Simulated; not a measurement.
# The antisite Br_O in Na3BrO (Pm-3m) at charge +1, part 2 of 2

Aim: the structure, spin and electronic states of Br_O in Na3BrO (Pm-3m) with charge +1. The model is a cell of 60 host atoms with 1 O taken out and 1 Br put in.

Plane-wave PAW DFT, PBEsol; relaxation and single points of a defect supercell at fixed charge in a uniform background.

So far: The structure; Relaxing the atoms, PBEsol.

## (3) Single point on the relaxed structure

Level of this step: plane-wave PAW DFT, PBEsol; single point of a charged defect supercell on the structure relaxed with PBEsol.

The relaxed structure is kept and the sampling changed to a 2×2×2 shifted mesh. This run also reports how far each state near the gap is spread.

The sampling is now a 2×2×2 shifted mesh.

qp1.point/input.yaml

```yaml
crystal:
  checkpoint: "../qp1.relax.run"
  host: checkpoint
total_charge: 1
basis:
  ecutwfc: 420
  xc_grid: 2
hamiltonian:
  xc: pbesol
kpoints:
  mp_grid: { grid: [2, 2, 2], shift: [0.5, 0.5, 0.5] }
scf:
  occupations: { method: fermi_dirac, width: 0.01 }
  max_iter: 60
output:
  forces: true
  eigenvalues: true
  charged_corrections:
    epsilon: 3.26
    static_epsilon: 9.4
    defect_position: [0.666667, 0.416667, 0.75]
  eigenstates: { localisation: true }
  populations: true
  band_densities: [{ bands: [v1, v1] }, { bands: [c1, c1] }]
  write_density: true
  write_potential: true
  volumetric_format: npy
  elf: true
checkpoint:
  read: "../qp1.relax.run"
  write: "../qp1.point.run"
  compress: false
  write_wavefunctions: false
  write_every: 100000
```

On the command line:

```
$ dft run input.yaml --threads 4 --pin off --max-ram 7536MiB --backend cpu --events-out ev --progress --plain --runs-dir out
```

Numbers of over 12 decimals in the logs are rounded to 6 here.

What it wrote:

```text
[...]
crystal.checkpoint: the structure is that of <dir>, a `relax` run, at its step 13: its result, under pbesol at a charge of 1 e; 60 atoms read, 0 with a starting moment; crystal.structure_sha256 for this input is
[...]
Crystal: 60 atoms, lattice volume = 1124.429 Å³
Basis set: ecut = 420 eV, 22007 PW (Γ), exchange–correlation on 144×180×128 points (8 copies of the dense FFT grid, shifted against one another)
Bands: 300, of which v1, the nominal top of the filled ones, is band 240 counted from 1 (239 counted from 0)
Symmetry: 1 space group operations
[...]
k-points: 4 of 8 (time reversal used)
[...]
Stability of the state it starts from, as read at its close in the unpolarized treatment: not read negative (Ritz values of 1 − χ₀K, real part plus size of imaginary part, from 1.0 to 1.2, by its mixing steps under no symmetry)
[...]
iter 1 solved again at ethr=3.77e-7 eV; its pass at ethr=3.10e-3 eV (dr2=1.81e-3 eV) is discarded
[...]
SCF iter   5: F=-94933.135278 eV  HF=-94933.135278 eV  |F-HF|=1.29e-8  |Δ(HF+E_count)|=   4.84e-7  Δρ=2.43e-6  dr2=7.39e-8  ethr=2.08e-11  ⟨swp⟩=10.5  Hψ=8059  notcnv=0
SCF 1 converged in 5 iterations: F = -94933.135278 eV  dr2 = 7.39e-8
[...]
SCF converged after 5 iterations
Free energy (F): -94933.135278 eV
[...]
Internal energy: -94933.135278 eV  (E = F + TS)
E sigma→0 (E₀):  -94933.135278 eV
Fermi energy:    5.026767 eV
[...]
--- Forces (eV/Å), atoms counted from 1 ---
  atom   1  Na    -0.00031675    -0.00108582     0.00020995
  atom   2  Na     0.00039869    -0.00124854    -0.00109123
  [... 6 atoms left out ...]
  atom   9  Na     0.00070666    -0.00045361    -0.00657543
  [... 1 atom left out ...]
  atom  11  Br     0.00153398     0.00185100     0.00101175
  [... 6 atoms left out ...]
  atom  18  Na    -0.00530787     0.00039476     0.00193889
  [... 1 atom left out ...]
  atom  20  Na     0.00095986     0.00611408     0.00108384
  [... 3 atoms left out ...]
  atom  24  Na     0.00151282     0.00066139    -0.00671992
  [... 1 atom left out ...]
  atom  26  Br    -0.00347502    -0.00113744    -0.00203833
  [... 3 atoms left out ...]
  atom  30  Br     0.01664580    -0.01227386     0.00971425
  [... 9 atoms left out ...]
  atom  40  Br     0.00351452    -0.00122963     0.00093421
  [... 6 atoms left out ...]
  atom  47  Na    -0.00994454    -0.00071156    -0.00085801
  [... 3 atoms left out ...]
  atom  51  Na     0.00108039     0.00263734     0.00091205
  [... 9 atoms left out ...]
  max |Σ_I F_I| component: 2.94e-5 eV/Å
--- Charged-cell corrections in eV (Makov–Payne, q = +1.000 e, ε = 3.260 of the electrons, 9.400 with the ions) ---
[...]
E_corr1          = +0.589695  (monopole, q²α_M/2εL)
  F Makov-Payne    = n/a  (the rows are of the electrons' constant alone; dft place-levels tells what screens the charge)
[...]
--- Band table (eV) ---
[...]
[... further k-points left out ...]
--- Löwdin populations: 60 sites ---
  site symbol       q [e]
     0     Na      8.3319
     1     Na      8.3318
  [... 6 atoms left out ...]
     8     Na      8.3386
  [... 1 atom left out ...]
    10     Br      7.5399
  [... 6 atoms left out ...]
    17     Na      8.3385
  [... 1 atom left out ...]
    19     Na      8.3383
  [... 3 atoms left out ...]
    23     Na      8.3387
  [... 1 atom left out ...]
    25     Br      7.5399
  [... 3 atoms left out ...]
    29     Br      7.5528
  [... 9 atoms left out ...]
    39     Br      7.5399
  [... 6 atoms left out ...]
    46     Na      8.3386
  [... 3 atoms left out ...]
    50     Na      8.3384
  [... 9 atoms left out ...]
  spilling = 0.004203 (of n_electrons = 480.000000)
--- Band densities, each state counted as filled ---
  window                                       electrons  max residual (eV)  cut levels
  bands: [v1, v1]                               2.000000             3.0e-9           0
  bands: [c1, c1]                               2.000000             3.1e-4           0
```

Wall time 99 s (4 threads of Arm Neoverse V1, shared host); peak memory 5.3 GiB.

In the SCF lines HF is the Harris–Foulkes energy and dr2 the Hartree energy of the density residual, in eV; the loop may stop once dr2 is under the threshold and the program's other checks hold. Hψ counts applications of the Hamiltonian.

Under PBEsol at a 2×2×2 shifted mesh the largest force component on this structure is 0.02 eV/Å.

From eigenstates.tsv, first k-point; energies on the run's zero. The participation number counts the atoms that a state is spread over, of 60; bands count from 0.

| spin | band | energy (eV) | occupation | participation | largest share on | share |
| --- | --- | --- | --- | --- | --- | --- |
| both | 234 | 3.615 | 2.00 | 9.6 | O44 | 0.18 |
| both | 235 | 3.640 | 2.00 | 10.3 | O13 | 0.18 |
| both | 236 | 3.643 | 2.00 | 6.6 | O60 | 0.26 |
| both | 237 | 3.663 | 2.00 | 5.9 | O45 | 0.31 |
| both | 238 | 3.697 | 2.00 | 7.3 | O45 | 0.29 |
| both | 239 | 3.718 | 2.00 | 5.9 | O45 | 0.32 |
| both | 240 | 6.530 | 0.00 | 57.5 | Na5 | 0.02 |
| both | 241 | 7.087 | 0.00 | 57.6 | Br27 | 0.02 |
| both | 242 | 7.497 | 0.00 | 56.1 | Br26 | 0.02 |
| both | 243 | 7.754 | 0.00 | 52.6 | Na9 | 0.03 |
| both | 244 | 8.106 | 0.00 | 49.1 | Na9 | 0.03 |

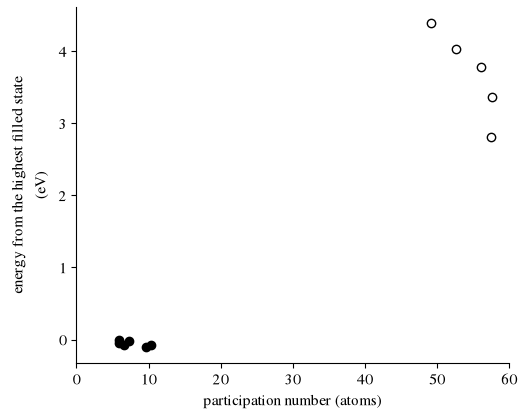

States next to the filling edge at the first k-point: energy against spread. Filled marks are occupied, open marks empty.

Under PBEsol at the first k-point of a 2×2×2 shifted mesh, the highest filled state is spread over 6 of 60 atoms, and the lowest empty one, 2.81 eV above it, is spread over 57 of 60 atoms.

Valence electrons by atom (Löwdin), nearest atoms first, with the excess over far atoms of the same element, which can also hold differences between inequivalent host sites (the log counts sites from 0):

| atom | distance from the centre (Å) | electrons | excess |
| --- | --- | --- | --- |
| Br30 | 0.00 | 7.553 | 0.023 |
| Na24 | 2.60 | 8.339 | 0.006 |
| Na9 | 2.60 | 8.339 | 0.006 |
| Na20 | 2.61 | 8.338 | 0.005 |
| Na51 | 2.61 | 8.338 | 0.006 |
| Na47 | 2.62 | 8.339 | 0.006 |
| Na18 | 2.62 | 8.338 | 0.006 |
| Br26 | 3.86 | 7.540 | 0.010 |

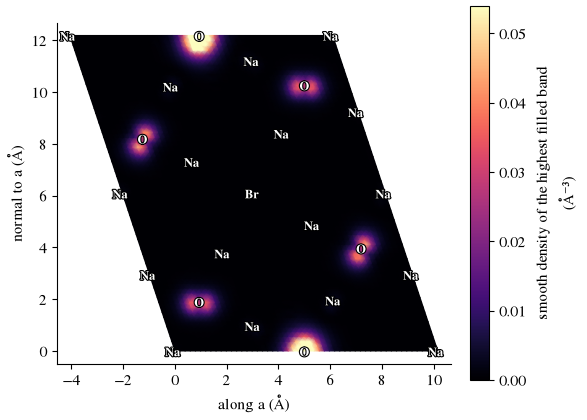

Smooth density of the highest filled band in the ab plane at fractional z = 0.750, through the centre, with atoms of Na and O and Br within 0.45 Å of it.

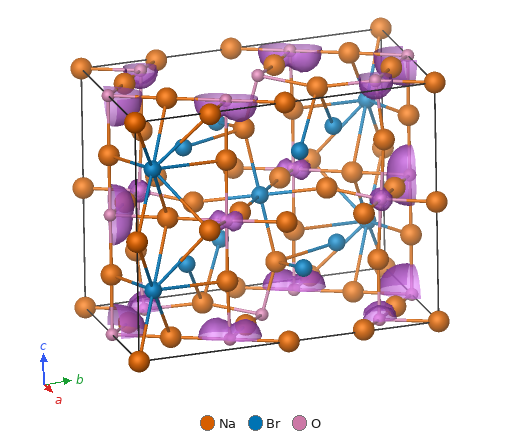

Surface of smooth density of the highest filled band = 0.014 Å⁻³, which holds about 70 % of the integral of its size.

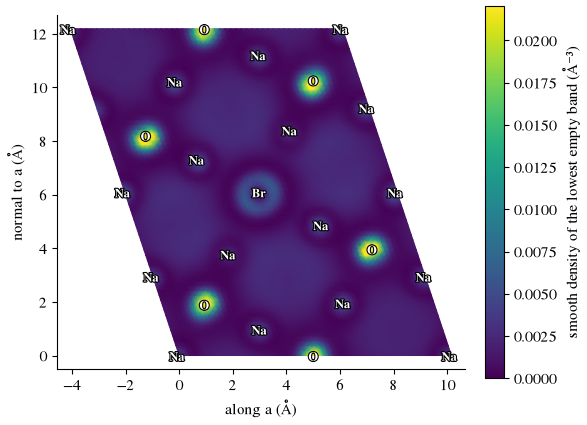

Smooth density of the lowest empty band in the ab plane at fractional z = 0.750, through the centre, with atoms of Na and O and Br within 0.45 Å of it.

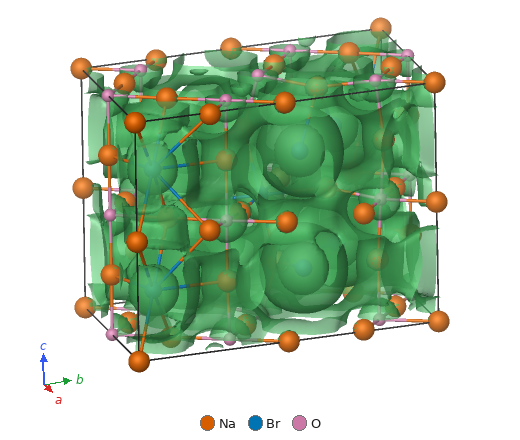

Surface of smooth density of the lowest empty band = 0.0017 Å⁻³, which holds about 70 % of the integral of its size.

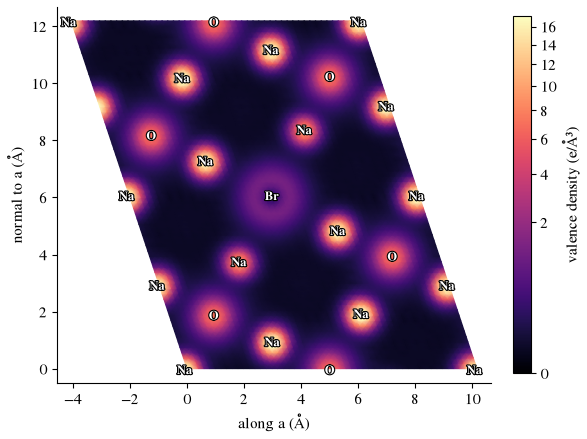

Valence density in the ab plane at fractional z = 0.750, through the centre, with atoms of Na and O and Br within 0.45 Å of it. It is the smooth field of the valence electrons, not physical close to the nuclei. The colour scale is stretched toward low values.

From the caveats of place-levels on the PBEsol run of this state at a 2×2×2 shifted mesh, each cut to its opening words:

- charge +1: how wide its charge is, is not read beside other atoms or cores, and a band state would take no correction

## (4) Results

```json
{"charge": "+1", "total moment": "none, the run has no spin polarisation", "energy gained in the first finished relaxation of this state as set up": "3.39 eV, from the randomly displaced start", "largest displacement from the ideal sites": "0.62 Å", "neighbours of Br30": "Na 2.60, Na 2.60, Na 2.61, Na 2.61, Na 2.62, Na 2.62 Å", "move of Br30 off its site": "0.00 Å", "highest filled state at the first k-point": "spread over 6 of 60 atoms", "lowest empty state at the first k-point": "2.81 eV above it, spread over 57 of 60 atoms"}
```

What this shows: At charge +1 the cell relaxes by 3.39 eV from its start (a figure that depends in part on that start) in its first finished relaxation; after the last one (PBEsol) atoms stand up to 0.62 Å from the ideal sites; at the first k-point the highest filled state is spread over 6 of 60 atoms and the lowest empty one lies 2.81 eV above it. place-levels (PBEsol) holds charge +1 at 0 μB, and puts (+1/0) at 2.04 eV (with band filling) above the valence top, with a gap of 1.94 eV. The energy fell by 3.394 eV from the randomly displaced start; against the sites as typed, Na24 ends farthest off, by 0.62 Å, once the mean shift is taken out. Against a neutral run at the same places, place-levels reads the difference in charge as wide (4.48 Å where it is widest against the cell, wide from 1.67 Å); the carrier so read can be that of either run. Limits: PBEsol makes the gap too small and tends to spread out bound carriers.

[Logs are printed without paths, hosts, clocks, repeated set-up lines and the standing remarks that a program may print on its own settings, such as how far it seeks lower states.]

[Hosts, paths, dates, database ids (printed as entryN), source tags and the programs' standing remarks are cut or masked in the printed files.]

[A defect's name tells the site on which it was built; relaxed atoms can leave that site.]

[For some hosts the program warned that the k-mesh of the response run may be too coarse for force constants and the static dielectric constant; such warnings are not shown here.]
